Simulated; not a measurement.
# AlClH5PSi: single points with varied inputs, part 2 of 2

Gaussian basis; the settings change from run to run. The steps go on from the part before.

### 7 B2PLYP/pcseg-2

Options: atoms shaken by 0.15 Å.

The input, in.yaml:

```yaml
crystal:
  periodic: [false, false, false]
  atoms:
    - {symbol: P, position_ang: [-1.394508, 1.540374, -0.142820]}
    - {symbol: Si, position_ang: [-0.315269, 0.048598, 0.928338]}
    - {symbol: Al, position_ang: [1.291029, -0.903262, -0.750671]}
    - {symbol: Cl, position_ang: [0.873923, -2.215689, -1.708704]}
    - {symbol: H, position_ang: [-0.591650, 1.956398, -0.362929]}
    - {symbol: H, position_ang: [-1.813150, 0.824100, -1.315528]}
    - {symbol: H, position_ang: [0.454170, 0.702398, 2.560207]}
    - {symbol: H, position_ang: [-1.189203, -1.153578, 1.502479]}
    - {symbol: H, position_ang: [3.120955, -0.661811, -0.758103]}
basis:
  gaussian: {orbitals: pcseg-2}
hamiltonian: {xc: {name: B2PLYP}}
```

The run is started by

```sh
$ dft run in.yaml --threads 2 --pin off --events-out ev --progress --plain --max-ram 4352MiB
```

What it wrote (excerpt; [...] marks lines left out):

```text
Functional definition: B2PLYP
  name "B2PLYP"
  cite "Grimme, J. Chem. Phys. 124, 034108 (2006) doi:10.1063/1.2148954"
  cite "Becke, Phys. Rev. A 38, 3098 (1988) doi:10.1103/PhysRevA.38.3098"
  cite "Lee, Yang & Parr, Phys. Rev. B 37, 785 (1988) doi:10.1103/PhysRevB.37.785"
[...]
1261 factors; integrals over basis functions are off by at most 9.4e-4 eV
[...]
mean field -36341.39676547 eV, -1335.5216980474 hartree, gradient 4.3e-6 eV, S^2 0.000000; 0 other end points of the search recorded, 0 dependent functions left out
20 core orbitals not correlated: weight in the atoms' cores, before any rotation towards them, 1.000 or more for the frozen orbitals, at most 0.000 for the correlated occupied ones
reference -36341.39697327 eV, -1335.5217056842 hartree; 12, 12 occupied and 174, 174 virtual orbitals, 1261 factors
second order -17.58966303 eV of doubles, -0.00000000 eV of singles
Total energy: -36346.14618229 eV, -1335.6962358965 hartree
```

It took 2.7 s on 2 threads of AMD EPYC 9B45, shared host.

### 8 revPBE/x2c-TZVPPall

This run has a grid of angular degree 11.

The input, in.yaml:

```yaml
crystal:
  periodic: [false, false, false]
  atoms:
    - {symbol: P, position_ang: [-1.571038, 1.428170, 0.034674]}
    - {symbol: Si, position_ang: [-0.246642, -0.109068, 1.061321]}
    - {symbol: Al, position_ang: [1.395418, -0.908098, -0.543557]}
    - {symbol: Cl, position_ang: [0.655344, -2.229749, -2.006329]}
    - {symbol: H, position_ang: [-0.488359, 2.172904, -0.509469]}
    - {symbol: H, position_ang: [-1.743412, 0.656601, -1.146911]}
    - {symbol: H, position_ang: [0.343318, 0.570327, 2.249061]}
    - {symbol: H, position_ang: [-1.154128, -1.184753, 1.548210]}
    - {symbol: H, position_ang: [2.897900, -0.442632, -0.704301]}
basis:
  gaussian: {orbitals: x2c-TZVPPall, final_grid: {core_spheres: 5, valence_spheres: 4, degree: 11}}
hamiltonian: {xc: {name: revPBE}}
output: {forces: true}
```

Same command.

What it wrote (excerpt; [...] marks lines left out):

```text
Functional definition: revPBE
  name "revPBE"
  cite "Zhang & Yang, Phys. Rev. Lett. 80, 890 (1998) doi:10.1103/PhysRevLett.80.890"
  cite "Perdew, Burke & Ernzerhof, Phys. Rev. Lett. 77, 3865 (1996) doi:10.1103/PhysRevLett.77.3865"
[...]
1455 factors; their error is unknown
[...]
mean field -36453.09327751 eV, -1339.6264691544 hartree, gradient 4.1e-5 eV, S^2 0.000000; 0 other end points of the search recorded, 0 dependent functions left out
[...]
reference -36453.09334709 eV, -1339.6264717113 hartree; 32, 32 occupied and 206, 206 virtual orbitals, 1455 factors
Total energy: -36453.09334709 eV, -1339.6264717113 hartree
Relativity: scalar
Atom 0 at    -1.571038     1.428170     0.034674 Å, force    -0.352948     0.278504     0.247096 eV/Å
Atom 1 at    -0.246642    -0.109068     1.061321 Å, force     0.153554    -0.142549    -0.081064 eV/Å
Atom 2 at     1.395418    -0.908098    -0.543557 Å, force     0.037770     0.055606     0.239708 eV/Å
Atom 3 at     0.655344    -2.229749    -2.006329 Å, force    -0.056261    -0.213856    -0.279873 eV/Å
Atom 4 at    -0.488359     2.172904    -0.509469 Å, force     0.153257     0.078138    -0.164778 eV/Å
Atom 5 at    -1.743412     0.656601    -1.146911 Å, force    -0.048569    -0.090786    -0.190032 eV/Å
Atom 6 at     0.343318     0.570327     2.249061 Å, force     0.075264     0.080589     0.167947 eV/Å
Atom 7 at    -1.154128    -1.184753     1.548210 Å, force    -0.127223    -0.108941     0.086964 eV/Å
Atom 8 at     2.897900    -0.442632    -0.704301 Å, force     0.165155     0.063295    -0.025968 eV/Å
Dipole moment:     0.105812     0.117380     0.141167 e Å
```

It took 1.2 s on 2 threads of AMD EPYC 9B45, shared host.

Largest force 0.513 eV/Å, dipole 1.02 D.

### 9 BLYP/def2-TZVPD

Set apart from the defaults: atoms shaken by 0.03 Å, relativity set to scalar, high accuracy, the search for lower states set to full.

The input, in.yaml:

```yaml
crystal:
  periodic: [false, false, false]
  atoms:
    - {symbol: P, position_ang: [-1.567829, 1.391979, 0.078004]}
    - {symbol: Si, position_ang: [-0.242431, -0.062360, 1.002462]}
    - {symbol: Al, position_ang: [1.462400, -0.876332, -0.554329]}
    - {symbol: Cl, position_ang: [0.626904, -2.279170, -2.071354]}
    - {symbol: H, position_ang: [-0.486481, 2.230430, -0.536957]}
    - {symbol: H, position_ang: [-1.696158, 0.636208, -1.100147]}
    - {symbol: H, position_ang: [0.397232, 0.591982, 2.301762]}
    - {symbol: H, position_ang: [-1.156096, -1.175509, 1.587600]}
    - {symbol: H, position_ang: [2.894385, -0.440882, -0.728787]}
basis:
  gaussian: {orbitals: def2-TZVPD}
hamiltonian: {xc: {name: BLYP}, pseudopotentials: {relativity: scalar}}
accuracy: high
scf: {lower_state_search: full}
output: {forces: true}
```

The command is unchanged.

What it wrote (excerpt; [...] marks lines left out):

```text
Functional definition: BLYP
  name "BLYP"
  cite "Becke, Phys. Rev. A 38, 3098 (1988) doi:10.1103/PhysRevA.38.3098"
  cite "Lee, Yang & Parr, Phys. Rev. B 37, 785 (1988) doi:10.1103/PhysRevB.37.785"
[...]
3672 factors; integrals over basis functions are off by at most 3.7e-9 eV
[...]
mean field -36449.30700145 eV, -1339.4873260755 hartree, gradient 1.2e-8 eV, S^2 0.000000; 0 other end points of the search recorded, 0 dependent functions left out
[...]
reference -36449.30706724 eV, -1339.4873284933 hartree; 32, 32 occupied and 188, 188 virtual orbitals, 3672 factors
Total energy: -36449.30706724 eV, -1339.4873284933 hartree
Relativity: scalar
Atom 0 at    -1.567829     1.391979     0.078004 Å, force    -0.094550     1.918450    -0.819893 eV/Å
Atom 1 at    -0.242431    -0.062360     1.002462 Å, force     1.003007    -1.156514     2.231333 eV/Å
Atom 2 at     1.462400    -0.876332    -0.554329 Å, force    -1.531938    -1.013270    -0.534140 eV/Å
Atom 3 at     0.626904    -2.279170    -2.071354 Å, force     0.448226     0.623236     0.656013 eV/Å
Atom 4 at    -0.486481     2.230430    -0.536957 Å, force    -0.771967    -0.584700     0.524564 eV/Å
Atom 5 at    -1.696158     0.636208    -1.100147 Å, force    -0.184152    -0.241412    -0.410314 eV/Å
Atom 6 at     0.397232     0.591982     2.301762 Å, force    -0.462974    -0.404266    -1.046485 eV/Å
Atom 7 at    -1.156096    -1.175509     1.587600 Å, force     0.499873     0.556974    -0.445953 eV/Å
Atom 8 at     2.894385    -0.440882    -0.728787 Å, force     1.094475     0.301502    -0.155126 eV/Å
Dipole moment:     0.171378     0.235536     0.189180 e Å
```

Run time: 11 s. Hardware: 2 threads of AMD EPYC 9B45, shared host; peak memory 1.2 GiB.

Largest force 2.706 eV/Å, dipole 1.67 D.

### 10 SPW92/cc-pVTZ

The input, in.yaml:

```yaml
crystal:
  periodic: [false, false, false]
  atoms:
    - {symbol: P, position_ang: [-1.571038, 1.428170, 0.034674]}
    - {symbol: Si, position_ang: [-0.246642, -0.109068, 1.061321]}
    - {symbol: Al, position_ang: [1.395418, -0.908098, -0.543557]}
    - {symbol: Cl, position_ang: [0.655344, -2.229749, -2.006329]}
    - {symbol: H, position_ang: [-0.488359, 2.172904, -0.509469]}
    - {symbol: H, position_ang: [-1.743412, 0.656601, -1.146911]}
    - {symbol: H, position_ang: [0.343318, 0.570327, 2.249061]}
    - {symbol: H, position_ang: [-1.154128, -1.184753, 1.548210]}
    - {symbol: H, position_ang: [2.897900, -0.442632, -0.704301]}
basis:
  gaussian: {orbitals: cc-pVTZ}
hamiltonian: {xc: {name: SPW92}}
```

The command is unchanged.

What it wrote:

```text
Functional definition: SPW92
  name "SPW92"
  cite "Dirac, Proc. Camb. Phil. Soc. 26, 376 (1930) doi:10.1017/S0305004100016108"
  cite "Slater, Phys. Rev. 81, 385 (1951) doi:10.1103/PhysRev.81.385"
  cite "Perdew & Wang, Phys. Rev. B 45, 13244 (1992) doi:10.1103/PhysRevB.45.13244"
  exchange = slater_x
  correlation = pw_c
1386 factors; their error is unknown
mean field evaluation 1: about -36232.0862 eV, gradient 2.6e1 eV
mean field evaluation 2: about -36232.0827 eV, gradient 2.8e1 eV
mean field evaluation 4: about -36234.4682 eV, gradient 2.5e0 eV
mean field evaluation 8: about -36234.4912 eV, gradient 4.5e-2 eV
mean field evaluation 16: about -36234.4438 eV, gradient 9.7e-5 eV
mean field -36234.44381664 eV, -1331.5912496733 hartree, gradient 1.8e-5 eV, S^2 0.000000; 0 other end points of the search recorded, 0 dependent functions left out
reference -36234.44386319 eV, -1331.5912513842 hartree; 32, 32 occupied and 174, 174 virtual orbitals, 1386 factors
Total energy: -36234.44386319 eV, -1331.5912513842 hartree
```

Run time: 0.7 s. Hardware: 2 threads of AMD EPYC 9B45, shared host.

### 11 All runs side by side

| level | charge | multiplicity | geometry | functions | energy (eV) | time |
| --- | --- | --- | --- | --- | --- | --- |
| B2PLYP/6-31G* | 0 | 1 | relaxed | 86 | -36352.067 | 1.1 s |
| RPBE/def2-TZVP | 1 | 2 | shaken | 178 | -36358.935 | 2.7 s |
| SVWN5/aug-pcseg-2 | -1 | 2 | scaled | 315 | -36231.906 | 5.5 s |
| SVWN5/cc-pVTZ | 0 | 1 | relaxed | 206 | -36235.013 | 7.5 s |
| PBE0-DH/pcseg-2 | 0 | 1 | relaxed | 206 | -36354.216 | 1.6 s |
| B2PLYP/pcseg-2 | 0 | 1 | shaken | 206 | -36346.146 | 2.7 s |
| revPBE/x2c-TZVPPall | 0 | 1 | relaxed | 238 | -36453.093 | 1.2 s |
| BLYP/def2-TZVPD | 0 | 1 | shaken | 220 | -36449.307 | 11 s |
| SPW92/cc-pVTZ | 0 | 1 | relaxed | 206 | -36234.444 | 0.7 s |

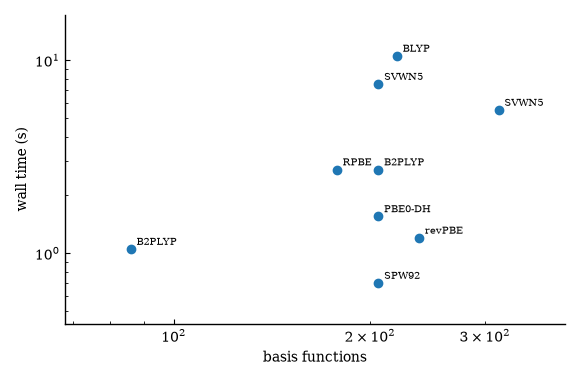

Wall time against the number of basis functions (shared host).

### 12 Results

This closing draws on all 2 parts.

| quantity | value |
| --- | --- |
| runs | 9 |
| quickest | SPW92/cc-pVTZ, 0.7 s |
| slowest | BLYP/def2-TZVPD, 11 s |
| spread of total energies, same state and geometry | 218.6 eV |
| dipole, same state and geometry | 1.02 to 1.13 D |

In words: Run time spans a factor of 15, from SPW92/cc-pVTZ to BLYP/def2-TZVPD. The jobs differ in tasks and options as well as level. The totals spread over 219 eV; they can't be compared across methods or bases. Some of these runs are scalar-relativistic and others not, which shifts the totals of all-electron atoms past neon by eV; core potentials, where a basis has them, take the core out of the total altogether. At the PBE0-D4/def2-TZVP geometry and in the same state, runs without warnings or point charges leave forces up to 0.51 eV/Å (revPBE/x2c-TZVPPall), against 2.7 eV/Å where the atoms were moved.
